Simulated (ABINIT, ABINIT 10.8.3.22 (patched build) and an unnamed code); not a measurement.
# Do two plane-wave codes agree on SrCl2 (Fm-3m)?

At matched settings, how closely do two programs agree for SrCl2 (Fm-3m)?

Method: PBE and many-body steps on it, plane waves, in ABINIT 10.8.3.22 (patched build) and the unnamed code.

## 1. The structure

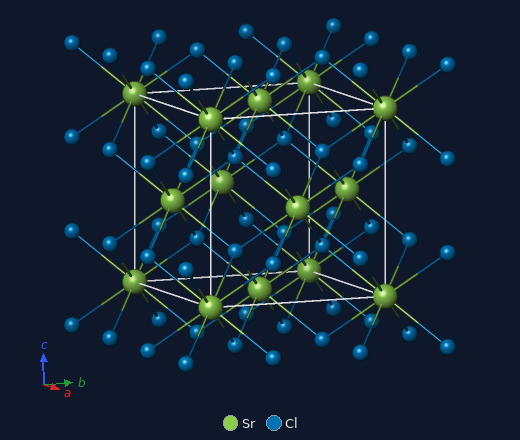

The starting structure, seen slightly off an axis (strontium green, chlorine blue). This picture shows the conventional cell, with its axes. Some periodic images of atoms are drawn too.

The cell and positions come from the Crystallography Open Database and are kept as given unless a step says otherwise.

## 2. Empty states on the mesh, 2×2×2 mesh, 163 bands

This step: ABINIT 10.8.3.22 (patched build); DFT, PBE, plane waves, norm-conserving pseudopotentials.

The sums over transitions need many empty states on a uniform mesh; this step solves for them.

Contents of run.abi:

```
acell 3*1.0 Angstrom
rprim 
  -0.000000000000 3.488350000000 3.488350000000
  3.488350000000 -0.000000000000 3.488350000000
  3.488350000000 3.488350000000 -0.000000000000
ntypat 2
znucl 38 17
natom 3
typat 1 2 2
xred 
  0.000000000000 0.000000000000 0.000000000000
  0.250000000000 0.250000000000 0.250000000000
  0.750000000000 0.750000000000 0.750000000000
pp_dirpath "pseudos"
pseudos "Sr.upf, Cl.upf"
ecut 28
ngkpt 2 2 2
nshiftk 1
shiftk 0 0 0
kptopt 1
chksymbreak 0
iscf -2
irdden 1
istwfk *1
nband 163
nbdbuf 14
tolwfr 1e-09
nstep 60
prtvol 0
indata_prefix "in"
outdata_prefix "out"
tmpdata_prefix "tmp"
```

On the command line:

```sh
> abinit run.abi > log
```

Numbers of over 12 decimals in the logs are rounded to 6 here.

What it wrote:

```text
.Version 10.8.3.22 of ABINIT. v10.8.2 released Aug 2026.

 Symmetries : space group Fm -3 m (#225); Bravais cF (face-center cubic)
[... echo of the input left out ...]
== DATASET  1 ==================================================================
-   mpi_nproc: 1, omp_nthreads: -1 (-1 if OMP is not activated)

--- !DatasetInfo
iteration_state: {dtset: 1, }
dimensions: {natom: 3, nkpt: 3, mband: 163, nsppol: 1, nspinor: 1, nspden: 1, mpw: 4088, }
cutoff_energies: {ecut:  28.0, pawecutdg:  -1.0, }
[...]
2.64195    2.68519    2.68519    2.68519    2.77694    2.80786    2.81252    2.81252
   2.84292    2.84292    2.84292    2.91767    2.91780    2.91829    2.93530    2.93631
   2.93764    2.93837    2.94532
 prteigrs : prtvol=0 or 1, do not print more k-points.

== END DATASET(S) ==============================================================
================================================================================

 -outvars: echo values of variables after computation  --------
            nband         163
             nkpt           3
          spgroup         225
 [... the other variables as echoed above ...]

 Calculation completed.
```

It took 78 s on 1 MPI rank of Arm Neoverse V1, shared host; peak memory 0.11 GiB.

Numbers from this step:

```yaml
gap: 5.343 eV
k_of_the_valence_top: 0.5, 0.5, 0
k_of_the_conduction_bottom: 0, 0, 0
least_direct_gap: 5.512 eV
k_points_computed: 3
lowest_point_of_the_top_converged_band_above_the_valence_top: 73.8969 eV
```

On this mesh the gap is 5.343 eV.

The density comes from a self-consistent run that is not shown.

## 3. Screening, 2×2×2 mesh, 68 bands, screening to 114.3 eV

The RPA dielectric matrix is built and inverted for each q.

This step: RPA screening on PBE, plane waves, norm-conserving pseudopotentials.

Changes to run.abi since step 2:

```diff
@@ -21,10 +21,11 @@
 chksymbreak 0
-iscf -2
-irdden 1
 istwfk *1
-nband 163
-nbdbuf 14
-tolwfr 1e-09
-nstep 60
-prtvol 0
+occopt 1
+irdwfk 1
+optdriver 3
+nband 68
+ecuteps 4.2
+inclvkb 2
+awtr 1
+symchi 1
 indata_prefix "in"
```

On the command line:

```sh
> abinit run.abi > log
```

What it wrote:

```text
.Version 10.8.3.22 of ABINIT. v10.8.2 released Aug 2026.

 Symmetries : space group Fm -3 m (#225); Bravais cF (face-center cubic)
[... echo of the input left out ...]
== DATASET  1 ==================================================================
-   mpi_nproc: 1, omp_nthreads: -1 (-1 if OMP is not activated)

--- !DatasetInfo
iteration_state: {dtset: 1, }
dimensions: {natom: 3, nkpt: 3, mband: 68, nsppol: 1, nspinor: 1, nspden: 1, mpw: 4088, }
cutoff_energies: {ecut:  28.0, pawecutdg:  -1.0, }
electrons: {nelect:   2.40000000E+01, charge:   0.00000000E+00, occopt:   1.00000000E+00, tsmear:   1.00000000E-02, }

 SCREENING: Calculation of the susceptibility and dielectric matrices

 Based on a program developped by R.W. Godby, V. Olevano, G. Onida, and L. Reining.
 Incorporated in ABINIT by V. Olevano, G.-M. Rignanese, and M. Torrent.
.Using double precision arithmetic ; gwpc =  8

[... cell and pseudopotentials left out ...]
--------------------------------------------------------------------------------

 ==== K-mesh for the wavefunctions ====
 Number of points in the irreducible wedge :     3
[... list of points left out ...]
 Together with 48 symmetry operations and time-reversal symmetry
 yields     8 points in the full Brillouin Zone.

 ==== Q-mesh for the screening function ====
 Number of points in the irreducible wedge :     3
[... list of points left out ...]
 Together with 48 symmetry operations and time-reversal symmetry
 yields     8 points in the full Brillouin Zone.

 setmesh: FFT mesh size selected  =    32x   32x   32
          total number of points  =        32768

 vcoul_init : cutoff-mode = AUXILIARY_FUNCTION
 q-points for optical limit:   1
     1)      0.000010    0.000020    0.000030

- screening: taking advantage of time-reversal symmetry
- Maximum band index for partially occupied states nbvw = 12
- Remaining bands to be divided among processors   nbcw = 56
- Number of bands treated by each node ~56

 Number of electrons calculated from density =   24.0000; Expected =   24.0000
 average of density, n =  0.041891
 r_s =    1.7862
 omega_plasma =   19.7432 [eV]

 calculating chi0 at frequencies [eV] :
  1    0.000000E+00    0.000000E+00
  2    0.000000E+00    1.974321E+01

--------------------------------------------------------------------------------
  q-point number  1        q = ( 0.000000, 0.000000, 0.000000) [r.l.u.]
--------------------------------------------------------------------------------
[... chi0 elements left out ...]
 For q-point:  0.000010 0.000020 0.000030
  dielectric constant =   2.8636
  dielectric constant without local fields =   3.3705

  Average fulfillment of the sum rule on Im[epsilon] for q-point    1 :     60.57  [%]
[... wings left out ...]
  q-point number  2        q = ( 0.500000, 0.000000, 0.000000) [r.l.u.]
--------------------------------------------------------------------------------
[... chi0 elements left out ...]
  Average fulfillment of the sum rule on Im[epsilon] for q-point    2 :     69.26  [%]

 [... 1 further q-points ...]
```

Wall time 10 s (1 MPI rank); peak memory 0.2 GiB.

Numbers from this step:

```
ε∞ with local fields, on this mesh, along the program's q direction : 2.864
the same without local fields                                       : 3.370
plasma frequency                                                    : 19.74 eV
plane waves in the screening matrix                                 : 259
```

Local fields lower ε∞ by 15 %. On a Γ-centred mesh this coarse the value itself is usually too large, while a short band sum pulls it down.

## 4. ABINIT, norm-conserving, Godby-Needs plasmon pole

The self-energy is evaluated for the states that the input lists, and the levels follow from it, in one-shot runs by the linearised quasiparticle equation.

This step: G0W0 on PBE, plane waves, norm-conserving pseudopotentials.

Changes to run.abi since step 3:

```diff
@@ -24,8 +24,17 @@
 irdwfk 1
-optdriver 3
+optdriver 4
 nband 68
+gwcalctyp 0
+ecutsigx 28
+symsigma 1
+nkptgw 2
+kptgw 
+  0.5000000000 0.5000000000 0.0000000000
+  0.0000000000 0.0000000000 0.0000000000
+bdgw 
+  10 14
+  10 15
 ecuteps 4.2
-inclvkb 2
-awtr 1
-symchi 1
+irdscr 1
+ppmodel 1
 indata_prefix "in"
```

On the command line:

```sh
> abinit run.abi > log
```

What it wrote:

```text
.Version 10.8.3.22 of ABINIT. v10.8.2 released Aug 2026.

 Symmetries : space group Fm -3 m (#225); Bravais cF (face-center cubic)
[... echo of the input left out ...]
== DATASET  1 ==================================================================
-   mpi_nproc: 1, omp_nthreads: -1 (-1 if OMP is not activated)

--- !DatasetInfo
iteration_state: {dtset: 1, }
dimensions: {natom: 3, nkpt: 3, mband: 68, nsppol: 1, nspinor: 1, nspden: 1, mpw: 4088, }
cutoff_energies: {ecut:  28.0, pawecutdg:  -1.0, }
electrons: {nelect:   2.40000000E+01, charge:   0.00000000E+00, occopt:   1.00000000E+00, tsmear:   1.00000000E-02, }

 SIGMA: Calculation of the GW corrections

 Based on a program developped by R.W. Godby, V. Olevano, G. Onida, and L. Reining.
 Incorporated in ABINIT by V. Olevano, G.-M. Rignanese, and M. Torrent.
.Using double precision arithmetic ; gwpc =  8

[... cell and pseudopotentials left out ...]
--------------------------------------------------------------------------------

 ==== K-mesh for the wavefunctions ====
 Number of points in the irreducible wedge :     3
[... list of points left out ...]
 Together with 48 symmetry operations and time-reversal symmetry
 yields     8 points in the full Brillouin Zone.

 ==== Q-mesh for screening function ====
 Number of points in the irreducible wedge :     3
[... list of points left out ...]
 Together with 48 symmetry operations and time-reversal symmetry
 yields     8 points in the full Brillouin Zone.

 vcoul_init : cutoff-mode = AUXILIARY_FUNCTION
 q-points for optical limit:   1
     1)      0.000010    0.000020    0.000030
 setmesh: FFT mesh size selected  =    45x   45x   45
          total number of points  =        91125

 Number of electrons calculated from density =   24.0000; Expected =   24.0000
 average of density, n =  0.041891
 r_s =    1.7862
 omega_plasma =   19.7432 [eV]

 === KS Band Gaps ===
  >>>> For spin  1
   Minimum direct gap =   5.5119 [eV], located at k-point      :   0.5000  0.5000  0.0000
   Fundamental gap    =   5.3429 [eV], Top of valence bands at :   0.5000  0.5000  0.0000
                                       Bottom of conduction at :   0.0000  0.0000  0.0000
 SIGMA fundamental parameters:
 PLASMON POLE MODEL  1
 number of plane-waves for SigmaX                 4015
 number of plane-waves for SigmaC and W            259
 number of plane-waves for wavefunctions          4015
 number of bands                                    68
 number of independent spin polarizations            1
 number of spinorial components                      1
 number of k-points in IBZ                           3
 number of q-points in IBZ                           3
 number of symmetry operations                      48
 number of k-points in BZ                            8
 number of q-points in BZ                            8
 number of frequencies for dSigma/dE                 9
 frequency step for dSigma/dE [eV]                0.25
 number of omega for Sigma on real axis              0
 max omega for Sigma on real axis  [eV]           0.00
 zcut for avoiding poles [eV]                     0.10

 EPSILON^-1 parameters (SCR file):
 dimension of the eps^-1 matrix on file            259
 dimension of the eps^-1 matrix used               259
 number of plane-waves for wavefunctions          4015
 number of bands                                    68
 number of q-points in IBZ                           3
 number of frequencies                               2
 number of real frequencies                          1
 number of imag frequencies                          1

 matrix elements of self-energy operator (all in [eV])

 Perturbative Calculation

--- !SelfEnergy_ee
iteration_state: {dtset: 1, }
kpoint     : [   0.500,    0.500,    0.000, ]
spin       : 1
KS_gap     :    5.512
QP_gap     :    7.830
Delta_QP_KS:    2.318
data: !SigmaeeData |
     Band     E0 <VxcDFT>   SigX SigC(E0)      Z dSigC/dE  Sig(E)    E-E0       E
       10   1.271 -14.390 -18.136   2.509   0.812  -0.232 -15.394  -1.004   0.267
       11   1.271 -14.390 -18.136   2.509   0.812  -0.232 -15.394  -1.004   0.267
       12   1.668 -14.805 -18.519   2.521   0.811  -0.232 -15.773  -0.968   0.699
       13   7.179  -8.452  -4.054  -2.836   0.864  -0.158  -7.103   1.350   8.529
       14   8.722 -11.003  -5.545  -3.057   0.855  -0.170  -8.951   2.052  10.774

--- !SelfEnergy_ee
iteration_state: {dtset: 1, }
kpoint     : [   0.000,    0.000,    0.000, ]
spin       : 1
KS_gap     :    5.677
QP_gap     :    7.662
Delta_QP_KS:    1.985
data: !SigmaeeData |
     Band     E0 <VxcDFT>   SigX SigC(E0)      Z dSigC/dE  Sig(E)    E-E0       E
       10   1.333 -14.472 -18.305   2.556   0.812  -0.232 -15.508  -1.036   0.297
       11   1.333 -14.472 -18.305   2.556   0.812  -0.232 -15.508  -1.036   0.297
       12   1.333 -14.472 -18.305   2.556   0.812  -0.232 -15.508  -1.036   0.297
       13   7.010  -7.720  -3.616  -3.005   0.864  -0.158  -6.771   0.949   7.960
       14   7.776  -9.730  -4.691  -2.946   0.860  -0.163  -7.930   1.800   9.575
       15   7.776  -9.730  -4.691  -2.946   0.860  -0.163  -7.930   1.800   9.575

== END DATASET(S) ==============================================================
================================================================================

 -outvars: echo values of variables after computation  --------
           etotal      0.0000000000E+00
            nband          68
             nkpt           3
          spgroup         225
 [... the other variables as echoed above ...]

 Calculation completed.
```

Elapsed: 12 s, on 1 MPI rank; peak memory 0.22 GiB.

Numbers from this step:

```yaml
g0w0_gap_on_the_points_computed: 7.261 eV
starting_gap_on_the_mesh: 5.343 eV
k_of_the_valence_top: 0.5, 0.5, 0
k_of_the_conduction_bottom: 0, 0, 0
z_at_the_valence_top: 0.811
z_at_the_conduction_bottom: 0.864
least_direct_g0w0_gap_on_the_computed_points: 7.663 eV
```

The gap on the mesh goes from 5.34 eV to 7.26 eV, a correction of +1.92 eV.

## 5. Screening, 2×2×2 mesh, 68 bands, screening to 114.3 eV

This step: RPA screening on PBE, plane waves, norm-conserving pseudopotentials.

Changes to run.abi since step 4:

```diff
@@ -24,17 +24,14 @@
 irdwfk 1
-optdriver 4
+optdriver 3
 nband 68
-gwcalctyp 0
-ecutsigx 28
-symsigma 1
-nkptgw 2
-kptgw 
-  0.5000000000 0.5000000000 0.0000000000
-  0.0000000000 0.0000000000 0.0000000000
-bdgw 
-  10 14
-  10 15
 ecuteps 4.2
-irdscr 1
-ppmodel 1
+inclvkb 2
+awtr 1
+symchi 1
+gwcalctyp 2
+nfreqre 16
+freqremax 40 eV
+nfreqim 8
+spmeth 1
+nomegasf 120
 indata_prefix "in"
```

On the command line:

```sh
> abinit run.abi > log
```

What it wrote:

```text
.Version 10.8.3.22 of ABINIT. v10.8.2 released Aug 2026.

 Symmetries : space group Fm -3 m (#225); Bravais cF (face-center cubic)
[... echo of the input left out ...]
== DATASET  1 ==================================================================
-   mpi_nproc: 1, omp_nthreads: -1 (-1 if OMP is not activated)

--- !DatasetInfo
iteration_state: {dtset: 1, }
dimensions: {natom: 3, nkpt: 3, mband: 68, nsppol: 1, nspinor: 1, nspden: 1, mpw: 4088, }
cutoff_energies: {ecut:  28.0, pawecutdg:  -1.0, }
electrons: {nelect:   2.40000000E+01, charge:   0.00000000E+00, occopt:   1.00000000E+00, tsmear:   1.00000000E-02, }

 SCREENING: Calculation of the susceptibility and dielectric matrices

 Based on a program developped by R.W. Godby, V. Olevano, G. Onida, and L. Reining.
 Incorporated in ABINIT by V. Olevano, G.-M. Rignanese, and M. Torrent.
.Using double precision arithmetic ; gwpc =  8

[... cell and pseudopotentials left out ...]
--------------------------------------------------------------------------------

 ==== K-mesh for the wavefunctions ====
 Number of points in the irreducible wedge :     3
[... list of points left out ...]
 Together with 48 symmetry operations and time-reversal symmetry
 yields     8 points in the full Brillouin Zone.

 ==== Q-mesh for the screening function ====
 Number of points in the irreducible wedge :     3
[... list of points left out ...]
 Together with 48 symmetry operations and time-reversal symmetry
 yields     8 points in the full Brillouin Zone.

 setmesh: FFT mesh size selected  =    32x   32x   32
          total number of points  =        32768

 vcoul_init : cutoff-mode = AUXILIARY_FUNCTION
 q-points for optical limit:   1
     1)      0.000010    0.000020    0.000030

- screening: taking advantage of time-reversal symmetry
- Maximum band index for partially occupied states nbvw = 12
- Remaining bands to be divided among processors   nbcw = 56
- Number of bands treated by each node ~56

 Number of electrons calculated from density =   24.0000; Expected =   24.0000
 average of density, n =  0.041891
 r_s =    1.7862
 omega_plasma =   19.7432 [eV]

 calculating chi0 at frequencies [eV] :
  1    0.000000E+00    0.000000E+00
  2    2.666667E+00    0.000000E+00
  3    5.333333E+00    0.000000E+00
[...]
23    0.000000E+00    5.028253E+01
 24    0.000000E+00    7.079835E+01

--------------------------------------------------------------------------------
  q-point number  1        q = ( 0.000000, 0.000000, 0.000000) [r.l.u.]
--------------------------------------------------------------------------------
[... chi0 elements left out ...]
  [... further frequencies ...]

 No. of calculated frequencies >  15, stop printing
 For q-point:  0.000010 0.000020 0.000030
  dielectric constant =   2.8665
  dielectric constant without local fields =   3.3743

  Average fulfillment of the sum rule on Im[epsilon] for q-point    1 :     60.57  [%]
[... wings left out ...]
  q-point number  2        q = ( 0.500000, 0.000000, 0.000000) [r.l.u.]
--------------------------------------------------------------------------------
[... chi0 elements left out ...]
  [... further frequencies ...]

 No. of calculated frequencies >  15, stop printing
  Average fulfillment of the sum rule on Im[epsilon] for q-point    2 :     69.27  [%]

 [... 1 further q-points ...]
```

The job ended after 13 s (1 MPI rank; peak memory 0.34 GiB).

This step gave:

| Property | Result |
| --- | --- |
| ε∞ with local fields, on this mesh, along the program's q direction | 2.866 |
| the same without local fields | 3.374 |
| plasma frequency | 19.74 eV |
| plane waves in the screening matrix | 259 |

[end of part 1 of 2]

[Paths, hosts, dates, memory and timing lines, banners, echoed tables and standing remarks are left out of the program output.]

[Logs are printed without paths, hosts, clocks, repeated set-up lines and the standing remarks that a program may print on its own settings, such as how far it seeks lower states.]

[Runs of the session that timed out or met a known fault of the program may be left out.]

[Hosts, paths, dates, database ids (printed as entryN), source tags and the programs' standing remarks are cut or masked in the printed files.]

[G0W0 gaps are taken among the corrected bands and points alone; a level outside them can change the order at an edge.]

[Where the unnamed code stands beside ABINIT at settings called matched, ABINIT's density can come from a denser mesh and the files from another edition; pairs whose starting gaps differed by over 0.03 eV were left out, so agreement reads better than it is.]
